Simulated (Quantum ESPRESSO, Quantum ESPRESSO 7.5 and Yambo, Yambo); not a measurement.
# ZrS2 (P-3m1): G0W0 with and without spin-orbit coupling

Wanted: the effect of spin-orbit coupling on the quasiparticle gap of ZrS2 (P-3m1).

Program: Quantum ESPRESSO 7.5 and Yambo 5.3.0. Level of theory: PBE and many-body steps on it, plane waves. Results are calculated unless marked as measured.

**Experimental background.**

- Gap 1.68 eV: fundamental indirect gap, quoted from earlier experiment; bulk crystal (quoted in “Stress-Tuned Optical Transitions in Layered 1T-MX2 (M= Hf, Zr, Sn; X= S, Se) Crystals”, 2022, arxiv:2210.12074).

**1. The structure**

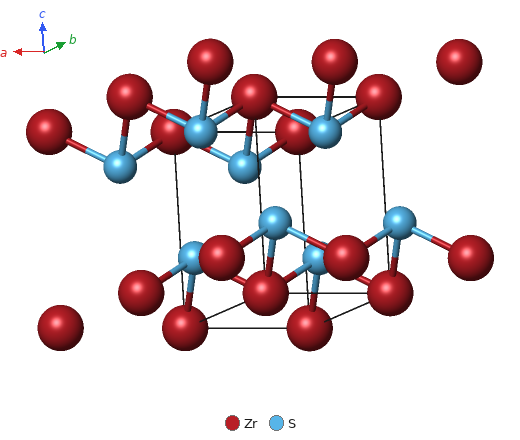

The cell as given, from a free direction (zirconium red, sulfur blue). 2×2×1 cells are drawn. Bonds to atoms that aren't drawn are left out. Some periodic images of atoms are drawn too.

The cell and positions are those that the Materials Project relaxed with its own functionals (PBE, PBE+U or r2SCAN), kept fixed.

**2. Empty states on the mesh, 6×6×4 mesh, 98 bands**

This step: Quantum ESPRESSO 7.5; DFT, PBE, plane waves, norm-conserving pseudopotentials.

The sums over transitions need many empty states on a uniform mesh; this step solves for them.

Contents of pw.in:

```
&control
  calculation = 'nscf'
  prefix = 'x'
  outdir = 'o'
  pseudo_dir = 'pseudo'
/
&system
  ibrav = 0
  nat = 3
  ntyp = 2
  ecutwfc = 58.0
  nbnd = 98
  force_symmorphic = .true.
/
&electrons
  conv_thr = 1e-9
  electron_maxstep = 80
  diago_full_acc = .true.
  diago_thr_init = 5e-6
/
ATOMIC_SPECIES
  Zr 91.224 Zr.upf
  S 32.06 S.upf
CELL_PARAMETERS angstrom
  3.6913825498 0.0000000000 0.0000000000
  -1.8456912749 3.1968310632 0.0000000000
  0.0000000000 0.0000000000 6.0410770100
ATOMIC_POSITIONS crystal
  Zr 0.0000000000 0.0000000000 0.0000000000
  S 0.6666666667 0.3333333333 0.7620900300
  S 0.3333333333 0.6666666667 0.2379099700
K_POINTS automatic
  6 6 4 0 0 0
```

Launch:

```bash
OMP_NUM_THREADS=1 mpirun -n 4 pw.x -nk 4 -in pw.in > pw.out
```

The program printed:

```text
Program PWSCF v.7.5 starts

     This program is part of the open-source Quantum ESPRESSO suite
     for quantum simulation of materials; please cite
         "P. Giannozzi et al., J. Phys.:Condens. Matter 21 395502 (2009);
         "P. Giannozzi et al., J. Phys.:Condens. Matter 29 465901 (2017);
         "P. Giannozzi et al., J. Chem. Phys. 152 154105 (2020);
     in publications or presentations arising from this work. More details at

     Atomic positions and unit cell read from directory:
     o/x.save/

     Message from routine setup:
[...]
62.2248  62.5699

          k = 0.0000 0.0000-0.3055 (  3616 PWs)   bands (ev):

[...]
55.8042  56.0737  56.0737  56.4070  56.4070  57.0457  58.0000  58.0000
    58.0083  58.0083  58.2335  58.9102  60.1698  60.1698  61.6565  61.6565
    63.2830  63.2830

          k = 0.0000 0.1925 0.0000 (  3585 PWs)   bands (ev):

     [... further k-points ...]

     highest occupied, lowest unoccupied level (ev):     6.4410    7.5104

     XML data file, pseudopotentials, collected wavefunctions

=------------------------------------------------------------------------------=
   JOB DONE.
=------------------------------------------------------------------------------=
```

It took 11 s on 4 MPI ranks of AMD EPYC 7R43, shared host; peak memory 0.36 GiB; 42 s of CPU time.

This step gave:

```
gap                                                           : 1.069 eV
k of the valence top                                          : 0, 0, 0
k of the conduction bottom                                    : 0, -0.5, -0.5
least direct gap                                              : 1.628 eV
k points computed                                             : 24
lowest point of the top converged band, above the valence top : 55.3957 eV
```

On this mesh the gap is 1.069 eV.

The density comes from a self-consistent run that is not shown.

**3. Conversion and set-up**

This step: Yambo 5.3.0; conversion and set-up on PBE, plane waves, norm-conserving pseudopotentials.

The states are converted to the many-body program's format and the q mesh is built.

Launch:

```bash
(cd o/x.save; p2y > p2y.log; mv SAVE ../..); yambo > setup.log
```

The program printed:

```text
 Yambo, version 5.3.0

 [02] CORE Variables Setup
 =========================

  [02.01] Unit cells
  ==================

  Cell kind             :  HCP
  Atoms in the cell     :  Zr  S
  number of Zr atoms    :  1
  number of S  atoms    :  2

  List of atomic masses
  Mass of Zr    :  91.22400
  Mass of S     :  32.06000

  List of atomic coordinates    : [cc]
  Zr1       :  0.000000  0.000000  0.000000  order 1
  S1       :  3.487851  2.013712  8.700005  order 2
  S2       : -0.34879E-09   4.0274       2.7160      order 3

[...]
Q [ 1]         [rlu]:  0.000000  0.000000  0.000000
 Q [ 2]         [rlu]:  0.000000  0.000000  0.250000
 Q [ 3]         [rlu]:  0.000000  0.000000 -0.500000
[...]
Q [ 8]         [rlu]: -0.18989E-17  0.33333      0.25000
 Q [ 9]         [rlu]: -0.18989E-17  0.33333     -0.50000
 Q [10]         [rlu]:  0.28483E-17 -0.50000       0.0000
     [... 12 further rows ...]
 Q [23]         [rlu]: -0.18989E-17  0.33333     -0.25000
 Q [24]         [rlu]: -0.166667  0.500000 -0.250000

  [03.01] X indexes
  =================

   [03.01.01] Sigma indexes
   ========================

 [06] Game Over & Game summary
```

Hardware: 1 MPI rank.

**4. Scalar-relativistic**

G0W0 replaces the xc potential by the self-energy, built once from these orbitals. Only a window of levels is corrected, while the sums run over the empty bands that the input names.

This step: G0W0 on PBE, plane waves, norm-conserving pseudopotentials.

Contents of gw1.in:

```
HF_and_locXC
gw0
dyson
ppa
em1d
rim_cut
RandQpts= 1000000
RandGvec= 1 RL
EXXRLvcs= 58 Ry
VXCRLvcs= 232 Ry
Chimod= "HARTREE"
% BndsRnXp
 1 | 98 |
%
NGsBlkXp= 8 Ry
% LongDrXp
 1 | 1 | 1 |
%
% GbndRnge
 1 | 98 |
%
DysSolver= "n"
ExtendOut
PPAPntXp= 27.21138 eV
% QPkrange
 1 | 1 | 11 | 14 |
 12 | 12 | 11 | 14 |
%
```

Launch:

```bash
OMP_NUM_THREADS=1 mpirun -n 4 yambo -F gw1.in -J gw1 -C gw1 > gw1.log
```

The program printed:

```text
 Yambo, version 5.3.0

 [02] CORE Variables Setup
 =========================

  [... cell, symmetries and grids as in the set-up ...]

  [02.05] Energies & Occupations
  ==============================

  [X] === General ===
  [X] Electronic Temperature                        :  0.000000  0.000000 [eV K]
  [X] Bosonic    Temperature                        :  0.000000  0.000000 [eV K]
  [X] Finite Temperature mode                       : no
  [X] El. density                                   :  0.33666E+24 [cm-3]
  [X] Fermi Level                                   :  6.440968 [eV]

  [X] === Gaps and Widths ===
  [X] Conduction Band Min                           :  1.069428 [eV]
  [X] Valence Band Max                              :  0.000000 [eV]
  [X] Filled Bands                                  :  12
  [X] Empty Bands                                   :   13   98
  [X] Direct Gap                                    :  1.627830 [eV]
  [X] Direct Gap localized at k                     :  1
  [X] Indirect Gap                                  :  1.069428 [eV]
  [X] Indirect Gap between kpts                     :   1  12
  [X] Last valence band width                       :  1.702108 [eV]
  [X] 1st conduction band width                     :  1.263477 [eV]

 [03] Transferred momenta grid and indexing
 ==========================================

 IBZ Q-points                                      :  24
 BZ  Q-points                                      :  144

 K/Q-points units:
 rlu = crystal or reduced units; cc = cartesian coordinates; iku = interal k-units

 Q [ 1]         [rlu]:  0.000000  0.000000  0.000000
 Q [ 2]         [rlu]:  0.000000  0.000000  0.250000
 Q [ 3]         [rlu]:  0.000000  0.000000 -0.500000
 Q [ 4]         [rlu]: -0.94945E-18  0.16667       0.0000
 Q [ 5]         [rlu]: -0.94945E-18  0.16667      0.25000
 Q [ 6]         [rlu]: -0.94945E-18  0.16667     -0.50000
 Q [ 7]         [rlu]: -0.18989E-17  0.33333       0.0000
 Q [ 8]         [rlu]: -0.18989E-17  0.33333      0.25000
 Q [ 9]         [rlu]: -0.18989E-17  0.33333     -0.50000
 Q [10]         [rlu]:  0.28483E-17 -0.50000       0.0000
     [... 12 further rows ...]
 Q [23]         [rlu]: -0.18989E-17  0.33333     -0.25000
 Q [24]         [rlu]: -0.166667  0.500000 -0.250000

 [04] Coloumb potential Random Integration (RIM)
 ===============================================

  [04.01] RIM initialization
  ==========================

  * Diagonal components only detected *

  8 x (sBL volume)        :  0.028645 [a.u.]
  sBZ random points       :  1000000
  Points outside the sBZ  :   7980387
  RL volume               :  0.515608 [a.u.]
  Integrated volume       :  0.516875 [a.u.]

  [04.02] RIM integrals
  =====================

  Gamma point sphere radius             :  0.055501 [a.u.]
  Points outside the sphere             :   800066
  [Int_sBZ(q=0) 1/q^2]*(Vol_sBZ)^(-1/3) =:  7.696735
                                 should be <:  7.795600

  Summary of Coulomb integrals for non-metallic bands |Q|[au] RIM/Bare

  Q [1] 0.100000E-4 0.987318 * Q [2] 0.137596 0.989928
  Q [4] 0.173344 1.086767 * Q [5] 0.221317 1.046913
  Q [22] 0.221317 1.047704 * Q [3] 0.275193 1.007135
  Q [13] 0.300241 1.031243 * Q [6] 0.325237 1.014072
  Q [14] 0.330269 1.023796 * Q [7] 0.346689 1.023817
  Q [23] 0.372996 1.019603 * Q [8] 0.372996 1.019297
[...]
Q [18] 0.534854 1.009849 * Q [11] 0.537929 1.011170
  Q [12] 0.588359 1.009100 * Q [19] 0.600483 1.009522
  Q [20] 0.616046 1.008866 * Q [21] 0.660538 1.007649

 [05] Dipoles
 ============

  [05.01] Setup: observables and procedures
  =========================================

  [WARNING] [x,Vnl] slows the Dipoles computation. To neglect it rename the ns.kb_pp file

 [06] Dynamic Dielectric Matrix (PPA)
 ====================================

 [WR./gw1//ndb.pp]---------------------------------------------------------------
  Brillouin Zone Q/K grids (IBZ/BZ)                :   24  144   24  144
  RL vectors                                       :   4559 [WF]
  Coulomb cutoff potential                         : none
  Electronic Temperature                           :  0.000000 [K]
  Bosonic    Temperature                           :  0.000000 [K]
  PPA    diel. fun.  energies                      : Perdew, Burke & Ernzerhof(X)+Perdew, Burke & Ernzerhof(C)
  wavefunctions                                    : Perdew, Burke & Ernzerhof(X)+Perdew, Burke & Ernzerhof(C)
  Global Gauge                                     : length
  X matrix size                                    :  197
  X band range                                     :    1   98
  X e/h energy range                               : -1.000000 -1.000000 [eV]
  X Time ordering                                  : R
  X Hxc Kernel                                     : HARTREE
  X Drude frequency                                :  0.000000  0.000000
  X poles                                          :  100.0000 [o/o]
  RL vectors in the sum                            :   4559
  [r,Vnl] included                                 : yes
  Field direction                                  :  0.577350E-5  0.577350E-5  0.577350E-5
  BZ energy Double Grid                            : no
  BZ energy DbGd points                            : 0
  BZ Q point size factor                           : -1.000000
  X Optical Averaged directions                    : none

 [07] Local Exchange-Correlation + Non-Local Fock
 ================================================

 [VXC] Plane waves :  28651
 [EXS] Plane waves :   3657

 QP @ state[ 1 ] K range:  1  1
 QP @ state[ 1 ] b range:  11  14
 QP @ state[ 2 ] K range:  12  12
 QP @ state[ 2 ] b range:  11  14

 [xc] Functional : Perdew, Burke & Ernzerhof(X)+Perdew, Burke & Ernzerhof(C)
 [xc] LIBXC used to calculate xc functional
  PP Number of Atomic Species                      :  2
  NLCC RL compoments                               :  28651
  PP Number of Atomic Species                      :  2
  NLCC RL compoments                               :  28651

 [xc] E_xc :  -10.44509 [Ha]
      E_xc :  -20.89019 [Ry]

  Local XC kind (lXC) : Perdew, Burke & Ernzerhof(X)+Perdew, Burke & Ernzerhof(C)
  Non-Local XC kind (nlXC) : Hartree-Fock

  Corrections @ K [1] :  [eV]
 <11|nlXC|11> = -15.89456 -0.17884E-17 <11|lXC|11> = -13.58302  0.000000
 <12|nlXC|12> = -15.71203 -0.98782E-17 <12|lXC|12> = -13.26534  0.75527E-15
 <13|nlXC|13> = -8.614240 -0.17186E-17 <13|lXC|13> = -14.00739  0.000000
 <14|nlXC|14> = -8.614481  0.82019E-18 <14|lXC|14> = -14.00739  0.000000

  Corrections @ K [12] :  [eV]
 <11|nlXC|11> = -16.12297 -0.52621E-17 <11|lXC|11> = -13.27497  0.000000
 <12|nlXC|12> = -15.89191 -0.33458E-17 <12|lXC|12> = -13.09701  0.000000
 <13|nlXC|13> = -8.304711 -0.98076E-18 <13|lXC|13> = -12.90075  0.000000
 <14|nlXC|14> = -8.705117 -0.84903E-18 <14|lXC|14> = -15.29715  0.000000

 [08] Dyson equation: Newton solver
 ==================================

  [08.01] G0W0 (W PPA)
  ====================

  [  GW  ] Bands range     :    1   98
  [GW/PPA] G damping       :  0.100000 [eV]

  QP @ state[ 1 ] K range:  1  1
  QP @ state[ 1 ] b range:  11  14
  QP @ state[ 2 ] K range:  12  12
  QP @ state[ 2 ] b range:  11  14

   Sc/G bands                                       :    1   98
   Sc/G damping                                     :  0.100000 ev
   Sc bands terminator                              : no
   Sx RL components                                 :   3657

   QP @ state[ 1 ] K range                          :  1  1
   QP @ state[ 1 ] b range                          :  11  14
   QP @ state[ 2 ] K range                          :  12  12
   QP @ state[ 2 ] b range                          :  11  14
   GF energies kind                                 : Perdew, Burke & Ernzerhof(X)+Perdew, Burke & Ernzerhof(C)
   GF WF`s kind                                     : Perdew, Burke & Ernzerhof(X)+Perdew, Burke & Ernzerhof(C)
   Xs energies kind                                 : Perdew, Burke & Ernzerhof(X)+Perdew, Burke & Ernzerhof(C)
   Xs WF`s kind                                     : Perdew, Burke & Ernzerhof(X)+Perdew, Burke & Ernzerhof(C)

 [11] Game Over & Game summary
```

Numbers from this step:

```yaml
g0w0_gap_on_the_points_computed: 2.116 eV
starting_gap_on_the_mesh: 1.069 eV
k_of_the_valence_top: 0, 0, 0
k_of_the_conduction_bottom: 0, -0.5, -0.5
least_direct_g0w0_gap_on_the_computed_points: 2.878 eV
z_at_the_valence_top: 0.7742
z_at_the_conduction_bottom: 0.7903
```

The gap on the mesh goes from 1.07 eV to 2.12 eV, a correction of +1.05 eV.

**5. Empty states on the mesh, 6×6×4 mesh, 196 bands**

This step: Quantum ESPRESSO 7.5; DFT, PBE with spin-orbit coupling, plane waves, norm-conserving pseudopotentials.

Edit pw.in of step 2 so:

```diff
@@ -11,4 +11,6 @@
   ecutwfc = 58.0
-  nbnd = 98
+  nbnd = 196
   force_symmorphic = .true.
+  noncolin = .true.
+  lspinorb = .true.
 /
```

Launch:

```bash
OMP_NUM_THREADS=1 mpirun -n 4 pw.x -nk 4 -in pw.in > pw.out
```

The program printed:

```text
[banner, memory and clock lines left out]
Program PWSCF v.7.5 starts

     Atomic positions and unit cell read from directory:
     o/x.save/

     Message from routine setup:
     using ibrav=0 with symmetry is DISCOURAGED, use correct ibrav instead

     G-vector sticks info

     bravais-lattice index     =            0
     lattice parameter (alat)  =       6.9757  a.u.
     unit-cell volume          =     481.0827 (a.u.)^3
     number of atoms/cell      =            3
     number of atomic types    =            2
     number of electrons       =        24.00
[...]
[... 13 further rows ...]
[...]
62.2253  62.2253  62.5651  62.5651

          k = 0.0000 0.0000-0.3055 (  3616 PWs)   bands (ev):

[...]
27.6038  27.6038  28.5709  28.5709  32.2666  32.2666  32.2910  32.2910
     [... 13 further rows ...]
    60.1694  60.1694  60.1730  60.1730  61.6452  61.6452  61.6694  61.6694
    63.2835  63.2835  63.2864  63.2864

          k = 0.0000 0.1925 0.0000 (  3585 PWs)   bands (ev):

     [... further k-points ...]

     highest occupied, lowest unoccupied level (ev):     6.4686    7.5134

     XML data file, pseudopotentials, collected wavefunctions
```

Run time: 54 s. Hardware: 4 MPI ranks; peak memory 0.74 GiB.

This step gave:

```
gap                                                           : 1.045 eV
k of the valence top                                          : 0, 0, 0
k of the conduction bottom                                    : 0, -0.5, -0.5
least direct gap                                              : 1.600 eV
k points computed                                             : 24
lowest point of the top converged band, above the valence top : 55.3540 eV
```

On this mesh the gap is 1.045 eV.

The density comes from a self-consistent run that is not shown, made with spin-orbit coupling and fully relativistic files.

(Part 1 of 2 ends here.)

[Paths, hosts, dates, memory and timing lines, banners, echoed tables and standing remarks are left out of the program output.]

[Logs are printed without paths, hosts, clocks, repeated set-up lines and the standing remarks that a program may print on its own settings, such as how far it seeks lower states.]

[Runs of the session that timed out or met a known fault of the program may be left out.]

[Hosts, paths, dates, database ids (printed as entryN), source tags and the programs' standing remarks are cut or masked in the printed files.]
